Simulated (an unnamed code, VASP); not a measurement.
# CdSe (Cadmoselite): VASP beside the unnamed code, part 2 of 2

One calculation is typed for both programs; each brings its own data sets. How far apart do they land?  Valence electrons are named where the data sets of a main pair hold unlike numbers.

VASP 6.6.1 and the unnamed code.

So far: Set-up; VASP: band structure, HSE06.

The database entry behind the starting cell differs from later determinations by our own check (inner coordinate of an old entry), so it need not match the best structure at ambient conditions.

## 3. The unnamed code: band structure, HSE06

Level of this step: the unnamed code beside VASP: Kohn-Sham DFT, plane waves, HSE06 (unnamed code).

The unnamed code runs on its default PAW (the set named soft_2) files.

The same cell, functional, mesh and smearing now go to the unnamed code, which takes its cutoff from its data sets.

Contents of input.yaml:

```yaml
crystal:
  lattice:
    - [4.3, 0.0, 0.0]
    - [-2.15, 3.7239092363, 0.0]
    - [0.0, 0.0, 7.02]
  atoms:
    - { symbol: Cd, position: [0.3333333333, 0.6666666667, 0.0] }
    - { symbol: Cd, position: [0.6666666667, 0.3333333333, 0.5] }
    - { symbol: Se, position: [0.3333333333, 0.6666666667, 0.385] }
    - { symbol: Se, position: [0.6666666667, 0.3333333333, 0.885] }
hamiltonian:
  xc: { exchange: pbe, correlation: pbe, exx: { coeff: 0.25, omega: 0.2 } }
  pseudopotentials: { kind: paw }
kpoints:
  mp_grid: { grid: [4, 4, 2] }
  band_path:
    path:
      - [0.0, 0.0, 0.0]
      - [0.4, 0.0, 0.0]
      - [0.4, 0.2, 0.0]
      - [0.2, 0.2, 0.0]
      - [0.0, 0.0, 0.1]
      - [0.0, 0.0, 0.5]
      - [0.4, 0.0, 0.5]
      - [0.4, 0.2, 0.5]
      - [0.2, 0.2, 0.5]
      - [0.5, 0.0, 0.4]
      - [0.33333, 0.33333, 0.0]
      - [0.33333, 0.33333, 0.5]
    npoints: 1
scf:
  occupations: { method: gaussian, width: 0.02 }
  n_extra_bands: 8
output:
  forces: true
  stress: true
  eigenvalues: true
```

Run with:

```console
> dft run input.yaml --threads 4 --pin off --max-ram 9216MiB --backend cpu --events-out ev --progress --plain --runs-dir out
```

Numbers of over 12 decimals in the logs are rounded to 6 here.

Log:

```text
Warning: output.stress: scf.convergence.dr2_threshold = 1e-7 eV (the SCF's general default) is looser than the 4e-10 eV advised for a printed stress (1e-10 eV for each atom of the cell: 4). What an SCF threshold leaves in a stress goes as its square root, and in the free energy as the threshold itself, and one threshold admits the most on a small cell: [figures from the program's tests cut] Set scf.convergence.dr2_threshold to 4e-10 eV or tighter. The threshold is an SCF's pass mark: one that does not reach it within its budget of iterations ends unconverged, or closes short of it on a stop that the run arms, and scf.convergence.dr2_threshold's page says what that costs each kind of run
Warning: output.stress: scf.exx.energy_threshold = 1e-6 eV is looser than the 4e-8 eV advised for a stress under a hybrid functional (1e-8 eV for each atom of the cell: 4). Every SCF of the exchange loop can meet its threshold on dr2 while the loop round them stops early: no threshold on dr2 bounds what that leaves in the stress. Set scf.exx.energy_threshold to 4e-8 eV or tighter. The threshold is the loop's pass mark: a loop that does not reach it within its budget of cycles ends unconverged, and scf.exx.energy_threshold's page has the law
scf.n_extra_bands = 8 over 36 filled bands (N_el = 72.0): the run solves 44 bands
Engine: dft, aarch64-unknown-linux-gnu
Pseudopotentials: kind: paw
Pseudopotential: Cd, paw, valence charge 20, recommended cutoff 420 eV (normal), Cd.paw
Pseudopotential: Se, paw, valence charge 16, recommended cutoff 420 eV (normal), Se.paw
Functional definition: unnamed
  parameter a_1 = 0.25
  parameter omega_1 = 0.2/angstrom
  exchange = pbe_x + (-a_1)*pbe_x_sr(omega_1) + a_1*exact_x_sr(omega_1)
  correlation = pbe_c
Crystal: 4 atoms, lattice volume = 112.410 Å³
Basis set: ecut = 420 eV, 2189 PW (Γ), exchange–correlation on 60×60×96 points (8 copies of the dense FFT grid, shifted against one another)
Bands: 44, of which v1, the nominal top of the filled ones, is band 36 counted from 1 (35 counted from 0)
Symmetry: 12 space group operations
Space group: P63mc (ITA 186), of the structure as read, at distance tolerance 4.8e-5 Å
k-points: 8 of 32
Non-local potential: Cd, projectors of the file, l = 0: 3, l = 1: 2, l = 2: 2, l = 3: 1
Non-local potential: Se, projectors of the file, l = 0: 2, l = 1: 2, l = 2: 3, l = 3: 1
PAW form: soft (Blöchl's): semilocal exchange-correlation on the pseudo side does not see the compensation charge
PAW frozen core: Cd, regenerated for the run's functional, and the local potential with it (the file was generated under x = pbe(κ = 0.804, μ = 0.219515), c = pbe(β = 0.066725))
PAW frozen core: Se, regenerated for the run's functional, and the local potential with it (the file was generated under x = pbe(κ = 0.804, μ = 0.219515), c = pbe(β = 0.066725))
PAW one-centre angular grid: Cd, 590 points (default); XC on 64 Gauss nodes
PAW one-centre angular grid: Se, 590 points (default); XC on 64 Gauss nodes
Initial density: superposition of atomic densities (neutral atoms: chi_scale 0, normalization atom), corrected by the library's trained network
Initial wavefunctions: pseudopotential atomic-orbital guess
Functional: x = pbe(κ = 0.804, μ = 0.219515), c = pbe(β = 0.066725), warm-up for x = pbe(κ = 0.804, μ = 0.219515) + 0.25 (exact − pbe) at short range (hse, ω = 0.2 Å⁻¹), c = pbe(β = 0.066725)
SCF iter   1: F=—  HF=-27449.455374 eV  |F-HF|=—  |Δ(HF+E_count)|=         —  Δρ=9.95e-4  dr2=1.12e-3  ethr=1.77e-3  ⟨swp⟩=7.9  Hψ=1463  notcnv=0
preconditioner: auto → none  [insulator: Δε(μ)=0.687 eV  Ē_g=12.130 eV  σ=0.020 eV  W_gap=1.00  n_scr=34 (ndim 8)  ℏωp=21.0 eV  f_vac=0.201  D(μ)=0.00/eV (n_scr^D=0)]
iter 2 solved again at ethr=4.65e-8 eV; its pass at ethr=1.56e-6 eV (dr2=3.35e-5 eV) is discarded
SCF iter   2: F=-27449.455377 eV  HF=-27449.455305 eV  |F-HF|=7.24e-5  |Δ(HF+E_count)|=   6.96e-5  Δρ=2.13e-4  dr2=3.35e-5  ethr=4.65e-8  ⟨swp⟩=2.0  Hψ=1809  notcnv=0
SCF 1 stopped early in 2 iterations: F = -27449.455377 eV  dr2 = 3.35e-5
  greatest PAW one-centre occupation: 1.000 electrons in one spin orbital (limit 2), on the Cd atom at site 1 (counted from 0), in its partial waves of l = 0
Initial density: handed on by an earlier stage of this run
Initial wavefunctions: those handed on with the density
Functional: x = pbe(κ = 0.804, μ = 0.219515) + 0.25 (exact − pbe) at short range (hse, ω = 0.2 Å⁻¹), c = pbe(β = 0.066725)
Exchange kernel: α = 0.2500, screened, ω = 0.2000 Å⁻¹, Wigner–Seitz truncation, v(0) = 1108.3756 eV·Å³, q-mesh 4×4×2, nearest image of the exchange supercell L = 14.04 Å, pair-density grid 20×20×32, without the augmentation charges, whose exchange is taken in its separable form by FFT convolution over the k-point mesh (sized by the pseudopotential files, 25×25×48 at the most), smooth part of the exact exchange by density-matrix convolution
Frozen-core exchange: fock
SCF iter   1: F=—  HF=-27460.207047 eV  |F-HF|=—  |Δ(HF+E_count)|=         —  Δρ=6.27e-3  dr2=3.61e-2  ethr=4.66e-7  ⟨swp⟩=6.2  Hψ=1581  notcnv=0
preconditioner: auto → none  [insulator: Δε(μ)=1.626 eV  Ē_g=14.104 eV  σ=0.020 eV  W_gap=1.00  n_scr=34 (ndim 8)  ℏωp=21.0 eV  f_vac=0.200  D(μ)=0.00/eV (n_scr^D=0)]
SCF iter   2: F=—  HF=-27460.189251 eV  |F-HF|=—  |Δ(HF+E_count)|=   1.78e-2  Δρ=2.36e-3  dr2=3.69e-3  ethr=4.66e-7  ⟨swp⟩=4.0  Hψ=1238  notcnv=0
SCF iter   3: F=—  HF=-27460.206060 eV  |F-HF|=—  |Δ(HF+E_count)|=   1.68e-2  Δρ=1.57e-3  dr2=1.60e-3  ethr=4.66e-7  ⟨swp⟩=4.0  Hψ=1248  notcnv=0
SCF iter   4: F=—  HF=-27460.205817 eV  |F-HF|=—  |Δ(HF+E_count)|=   2.43e-4  Δρ=5.25e-4  dr2=2.00e-4  ethr=4.66e-7  ⟨swp⟩=3.0  Hψ=897  notcnv=0
SCF iter   5: F=—  HF=-27460.205811 eV  |F-HF|=—  |Δ(HF+E_count)|=   5.56e-6  Δρ=2.14e-5  dr2=3.96e-5  ethr=1.96e-7  ⟨swp⟩=2.0  Hψ=640  notcnv=0
SCF iter   6: F=—  HF=-27460.206110 eV  |F-HF|=—  |Δ(HF+E_count)|=   2.99e-4  Δρ=1.43e-4  dr2=2.07e-5  ethr=4.43e-10  ⟨swp⟩=5.0  Hψ=1391  notcnv=0
SCF iter   7: F=-27460.206103 eV  HF=-27460.206103 eV  |F-HF|=2.63e-7  |Δ(HF+E_count)|=   6.97e-6  Δρ=2.11e-5  dr2=1.28e-6  ethr=4.43e-10  ⟨swp⟩=4.0  Hψ=1136  notcnv=0
SCF 2 stopped early in 7 iterations: F = -27460.206103 eV  dr2 = 1.28e-6
  Residual-converged pass: ⟨swp⟩=2.0  Hψ=591  notcnv=0  max |occ|·‖R‖ = 6.5e-6 eV (tolerance 6.7e-6 eV)  dr2=1.28e-6  dr2_onsite=7.81e-8  max |Δocc| = 0.0e0
  greatest PAW one-centre occupation: 1.001 electrons in one spin orbital (limit 2), on the Cd atom at site 1 (counted from 0), in its partial waves of l = 1
hybrid outer 1: dexx = +1.965e-2 eV, tail = 1.30e-4 eV
Exchange kernel: α = 0.2500, screened, ω = 0.2000 Å⁻¹, Wigner–Seitz truncation, v(0) = 1108.3756 eV·Å³, q-mesh 4×4×2, nearest image of the exchange supercell L = 14.04 Å, pair-density grid 20×20×32, without the augmentation charges, whose exchange is taken in its separable form by FFT convolution over the k-point mesh (sized by the pseudopotential files, 25×25×48 at the most), smooth part of the exact exchange by density-matrix convolution
Frozen-core exchange: fock
SCF iter   1: F=—  HF=-27460.206568 eV  |F-HF|=—  |Δ(HF+E_count)|=         —  Δρ=4.84e-5  dr2=8.17e-7  ethr=9.00e-7  ⟨swp⟩=3.8  Hψ=749  notcnv=0
preconditioner: auto → none  [insulator: Δε(μ)=1.676 eV  Ē_g=14.046 eV  σ=0.020 eV  W_gap=1.00  n_scr=34 (ndim 8)  ℏωp=21.0 eV  f_vac=0.204  D(μ)=0.00/eV (n_scr^D=0)]
SCF iter   2: F=—  HF=-27460.206569 eV  |F-HF|=—  |Δ(HF+E_count)|=   1.00e-6  Δρ=1.72e-5  dr2=2.07e-7  ethr=1.01e-9  ⟨swp⟩=4.0  Hψ=1116  notcnv=0
SCF iter   3: F=—  HF=-27460.206569 eV  |F-HF|=—  |Δ(HF+E_count)|=   1.76e-8  Δρ=7.79e-6  dr2=8.99e-8  ethr=1.65e-10  ⟨swp⟩=3.0  Hψ=741  notcnv=0
SCF iter   4: F=—  HF=-27460.206570 eV  |F-HF|=—  |Δ(HF+E_count)|=   4.70e-7  Δρ=1.54e-6  dr2=2.17e-9  ethr=2.19e-11  ⟨swp⟩=4.2  Hψ=1138  notcnv=0  defer=1
SCF iter   5: F=-27460.206570 eV  HF=-27460.206570 eV  |F-HF|=1.71e-10  |Δ(HF+E_count)|=   3.10e-9  Δρ=4.04e-7  dr2=3.16e-10  ethr=2.67e-12  ⟨swp⟩=3.0  Hψ=793  notcnv=0
SCF 3 converged in 5 iterations: F = -27460.206570 eV  dr2 = 3.16e-10
  Residual-converged pass: ⟨swp⟩=3.0  Hψ=712  notcnv=0  max |occ|·‖R‖ = 4.1e-7 eV (tolerance 6.3e-7 eV)  dr2=3.17e-10  dr2_onsite=2.50e-10  max |Δocc| = 0.0e0
  greatest PAW one-centre occupation: 1.001 electrons in one spin orbital (limit 2), on the Cd atom at site 0 (counted from 0), in its partial waves of l = 1
hybrid outer 2: dexx = +8.434e-7 eV, tail = 5.78e-8 eV, Δε = 2.72e-3 eV (about 9.14e-5 eV left of the loop's levels), ΔF = 1.98e-3 eV/Å (tail 9.55e-4)
NSCF: frozen V_eff on 12 k-points
hybrid SCF converged: 2 outer / 12 inner (+2 warm-up), last move |dexx| = 8.43e-7 eV, tail = 5.78e-8 eV
Stability not checked: this state was not tested for a lower state beside it, because the functional holds exact exchange (a hybrid, or Hartree-Fock), whose exchange loop this test does not read (fock_operator; see scf.lower_state_search)
Free energy (F): -27460.206570 eV
Frozen-core exchange: fock
Harris-Foulkes:  -27460.206570 eV  (|F-HF|=1.71e-10)
Internal energy: -27460.206570 eV  (E = F + TS)
E sigma→0 (E₀):  -27460.206570 eV
Fermi energy:    7.729048 eV
--- Per-component energies (eV) ---
  E_band       = -1989.660694
  E_kinetic    = 1248.840945
  E_local      = -12785.987467  (includes V_loc(G=0)·N_el)
  E_nonlocal   = -1124.264074
  E_hartree    = 6088.216993
  E_xc         = -449.048917
  E_vxc        = -507.869668  (∫ρ·V_xc dr)
  E_exx        = -314.449202  (= α·E_x^exact, valence–valence)
  E_paw        = -11797.164497  (= ΣΔE_a)
  E_vpaw       = -367.918948  (= ΣTr[D̂ρ^β])
  E_aug_tail   = -0.001155  (compensation charges beyond the density's cutoff)
  E_ewald      = -8323.002769
  E_core_change = -3.346427  (= ΣΔE_core)
  E_smearing   = -0.000000  (= −TS)
  E_closure    = 0.000000  (closes the sum)
  Σ components = -27460.206570   (vs F -27460.206570, Δ=0.00e0)
--- Forces (eV/Å), atoms counted from 1 ---
  atom   1  Cd     0.00000000    -0.00000000     0.29122743
  atom   2  Cd     0.00000000     0.00000000     0.29122743
  atom   3  Se     0.00000000    -0.00000000    -0.29128456
  atom   4  Se     0.00000000     0.00000000    -0.29128456
  max |Σ_I F_I| component: 1.14e-4 eV/Å
--- Stress (GPa, compression-positive) ---
        2.622795       0.000000       0.000000
        0.000000       2.622795      -0.000000
        0.000000       0.000000       0.355967
  P = ⅓ Tr σ = 1.8672 GPa (18.672 kbar)
--- Band table (eV; the first three rows and the last of 8) ---
  k-point 0: bands = [... 32 lower, 6.1160, 6.8895, 6.8895, 6.8906, 8.5675, 10.0175, 13.8243, 13.8243, ... 4 higher]
  k-point 1: bands = [... 32 lower, 6.4871, 6.4871, 6.4871, 6.4871, 10.2364, 10.2364, 13.7568, 13.7568, ... 4 higher]
  k-point 2: bands = [... 32 lower, 4.6522, 5.4504, 6.4245, 6.4330, 10.4982, 11.3540, 13.1168, 13.8303, ... 4 higher]
  k-point 7: bands = [... 32 lower, 4.6623, 4.6623, 5.6782, 5.6782, 11.6740, 11.6740, 13.4815, 13.4815, ... 4 higher]
```

Elapsed: 41 s, on 4 threads of Arm Neoverse V2, shared host; peak memory 1.2 GiB.

## 4. Comparison

Known differences besides the potentials themselves: exact exchange at q = 0 is treated differently, which shows on coarse meshes; VASP keeps PBE cores, the unnamed code makes them for the functional; the data sets hold 72 valence electrons in the unnamed code (on its default PAW (the set named soft_2) files) and 36 in VASP; the cutoff is 420 eV in the unnamed code and 400 eV in VASP; VASP takes a coarser grid for exact exchange (PRECFOCK = Fast). Total energies have different zeros and are not compared.

The two programs side by side:

```
                     quantity  unnamed  VASP  difference
gap over the path points (eV)   1.677  1.678      -0.001
```

Forces (eV/Å; atoms numbered as in POSCAR):

```
atom       unnamed x, y, z          VASP x, y, z
 Cd1   0.000, 0.000, 0.291   0.000, 0.000, 0.298
 Cd2   0.000, 0.000, 0.291   0.000, 0.000, 0.298
 Se3  0.000, 0.000, -0.291  0.000, 0.000, -0.298
 Se4  0.000, 0.000, -0.291  0.000, 0.000, -0.298
```

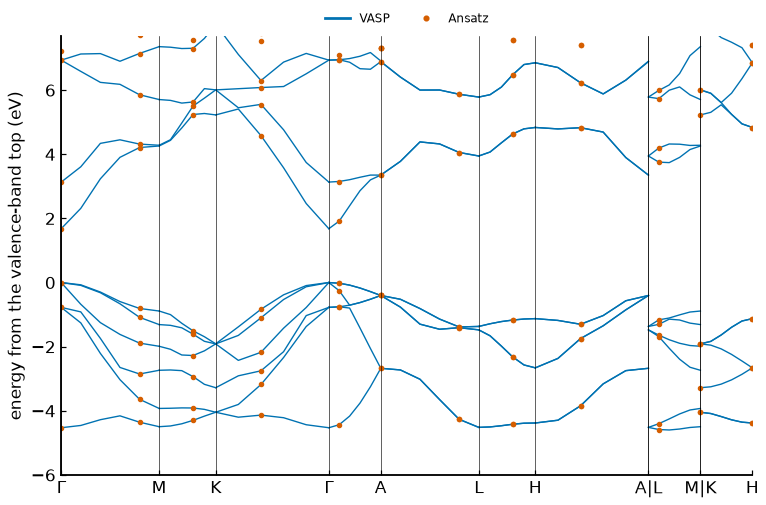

Bands from VASP (lines) and levels from the unnamed code (dots). Dots without a line are higher empty bands that the VASP plot leaves out.

Levels at points of the path, from each program's valence-band top (eV; 4 filled, then empty):

```
k (reciprocal lattice)                                 unnamed                                    VASP
     0.000 0.000 0.000     -0.78 0.00 0.00 0.00 1.68 3.13 6.93     -0.78 0.00 0.00 0.00 1.68 3.13 6.93
     0.400 0.000 0.000  -2.85 -1.89 -1.09 -0.81 4.20 4.31 5.85  -2.85 -1.89 -1.09 -0.81 4.21 4.32 5.86
     0.400 0.200 0.000  -2.94 -2.28 -1.61 -1.51 5.23 5.50 5.62  -2.94 -2.28 -1.61 -1.51 5.24 5.50 5.63
     0.200 0.200 0.000  -2.75 -2.18 -1.10 -0.83 4.57 5.55 6.07  -2.75 -2.18 -1.10 -0.83 4.58 5.55 6.08
     0.000 0.000 0.100  -0.76 -0.26 -0.02 -0.02 1.91 3.15 6.95  -0.76 -0.26 -0.02 -0.02 1.92 3.15 6.95
     0.000 0.000 0.500  -0.40 -0.40 -0.40 -0.40 3.35 3.35 6.87  -0.40 -0.40 -0.40 -0.40 3.35 3.35 6.88
     0.400 0.000 0.500  -1.41 -1.41 -1.39 -1.39 4.05 4.05 5.87  -1.41 -1.41 -1.39 -1.39 4.05 4.05 5.87
     0.400 0.200 0.500  -2.32 -2.32 -1.17 -1.17 4.63 4.63 6.47  -2.32 -2.32 -1.17 -1.17 4.63 4.63 6.48
     0.200 0.200 0.500  -1.75 -1.75 -1.30 -1.30 4.82 4.82 6.22  -1.75 -1.75 -1.30 -1.30 4.83 4.83 6.23
     0.500 0.000 0.400  -1.69 -1.64 -1.30 -1.17 3.75 4.19 5.73  -1.69 -1.64 -1.30 -1.17 3.75 4.19 5.73
```

The forces differ by 4.0 meV/Å r.m.s., which is 2.3 % of the r.m.s. force of 0.172 eV/Å (both taken over all components). Among the levels compared at these points, filled levels agree within 1 meV and empty ones within 19 meV.

## 5. Results

```yaml
largest_difference_of_a_filled_level_at_the_path_points_band_structure_hse06: 1.1 meV
```

In words: The largest difference of a filled level at the path points is 1.1 meV (band structure, HSE06), within the 80 meV picked in this series as the mark of a large difference. The data sets hold unlike numbers of valence electrons (72 in the unnamed code and 36 in VASP), so part of the differences comes from the potentials. How closely two codes agree says nothing of how well the functional describes the real material.

[Lines on the potential files, build, host, timing and source positions are cut from VASP's logs without a mark.]

[Logs are printed without paths, hosts, clocks, repeated set-up lines and the standing remarks that a program may print on its own settings, such as how far it seeks lower states.]

[Hosts, paths, dates, database ids (printed as entryN), source tags and the programs' standing remarks are cut or masked in the printed files.]
